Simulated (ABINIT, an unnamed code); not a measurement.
# YbP: vibrational entropy S against temperature, fitted and tested on a withheld row

System: YbP, 1 Yb and 1 P in the cell, space group Fm-3m. Cell as run: a = 3.925, b = 3.925, c = 3.925 Å, angles 60.0, 60.0, 60.0°, 2 atoms.

Method: DFT PBE, scalar-relativistic, plane waves, PseudoDojo norm-conserving, 4f in core pseudopotentials (ABINIT 10.8.3). Settings shared by all rows: cutoff 19 Ha, 8×8×8 k-mesh, nonlocal form Legendre, Gaussian occupations, smearing width 0.01 Ha, 2×2×2 q-mesh, DOS mesh 14×14×14. The base run prints -3.6 GPa, mostly the error of a finite basis; the relaxation, with a smoothed and higher cutoff, had brought the cell to rest. An error of this size shows a cutoff that is short for these files. These are harmonic frequencies at zero temperature: anharmonic shifts and linewidths and thermal expansion are left out. Spin-orbit coupling is left out, which can matter for the heavy elements here. The cutoff lies under the value recommended for these files.

Harmonic thermodynamic functions per atom, summed over the density of states scaled to three modes an atom; melting is ignored.

Results; the value marked ? is withheld:

```tsv
temperature (K)	vibrational entropy S (J/mol-atom/K)
0	0.00
50	3.28
100	10.69
200	23.35
300	32.38
400	39.16
500	44.53
600	48.98
700	52.76
800	56.05
900	58.96
1000	?
```

What vibrational entropy S should the row at temperature = 1000 K hold? Fit a suitable law to the other rows.

**Law.** At high temperature the harmonic entropy is S = 3R [ln(T/θ₀) + 1] + b/T², with kθ₀ the geometric mean of ħω, so S − 3R ln T is a straight line in 1/T² (3R = 24.943 J/(mol K), T in K). Only rows from 300 K up are used. In symbols, S − 3R ln T = c0 + c1 (10⁴/T²), with vibrational entropy S in J/mol-atom/K.

**Fit.** Least squares on 7 rows: the means are 0.0413953 for 10⁴/T² and -110.47 for S − 3R ln T; the sums about the means are Sxx = 0.00744136 and Sxy = 0.0621024. So c1 = Sxy/Sxx = 8.3456 and c0 = -110.47 − c1 × 0.0413953 = -110.816.

```tsv
temperature (K)	10⁴/T²	S − 3R ln T	computed	fit	computed − fit
300	0.11111	-109.8917	32.38	32.383	-0.003
400	0.0625	-110.2875	39.16	39.153	0.007
500	0.04	-110.4835	44.53	44.531	-0.001
600	0.027778	-110.5812	48.98	48.977	0.003
700	0.020408	-110.6462	52.76	52.761	-0.001
800	0.015625	-110.6869	56.05	56.051	-0.001
900	0.012346	-110.7149	58.96	58.962	-0.002
```

The intercept is 3R (1 − ln θ₀), so θ₀ = exp(1 − c0/3R) = 231 K, or 161 cm⁻¹.

**Prediction.** At temperature = 1000 K, 10⁴/T² = 0.01, the fit gives S − 3R ln T = -110.7325, so the law predicts 61.570 J/mol-atom/K. The computed value is 61.57 J/mol-atom/K, within one unit of its last digit of the prediction. The row lies beyond the fitted rows, so this is an extrapolation.

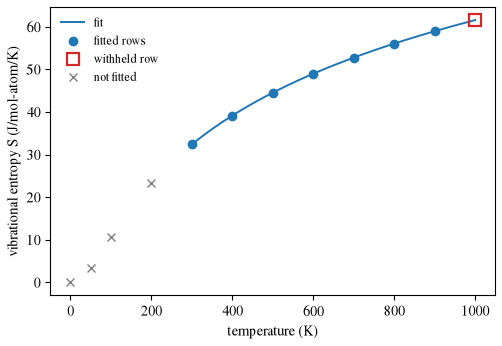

The rows, the fitted law and the withheld row.

Measured cost of this study's runs, whether or not they are used above (ABINIT, PBE, YbP, 2 atoms, k-mesh 8×8×8, cutoff 19 Ha), on shared hosts:

| run | q-mesh | hardware | wall time |
| --- | --- | --- | --- |
| single point | – | 4 MPI ranks of Arm Neoverse V2 | 6.5 s |
| phonons by linear response | 2×2×2 | 4 MPI ranks of Arm Neoverse V2 | 4.7 min |
| phonon density of states | 2×2×2 | 1 thread of Arm Neoverse V2 | 0.63 s |

Each time is that of one step. Some steps read the files of earlier runs, which need not all be listed here.

[Host names and launcher messages were left out of these logs when they were recorded.]

[Logs are printed without paths, hosts, clocks, repeated set-up lines and the standing remarks that a program may print on its own settings, such as how far it seeks lower states.]

[Hosts, paths, dates, database ids (printed as entryN), source tags and the programs' standing remarks are cut or masked in the printed files.]
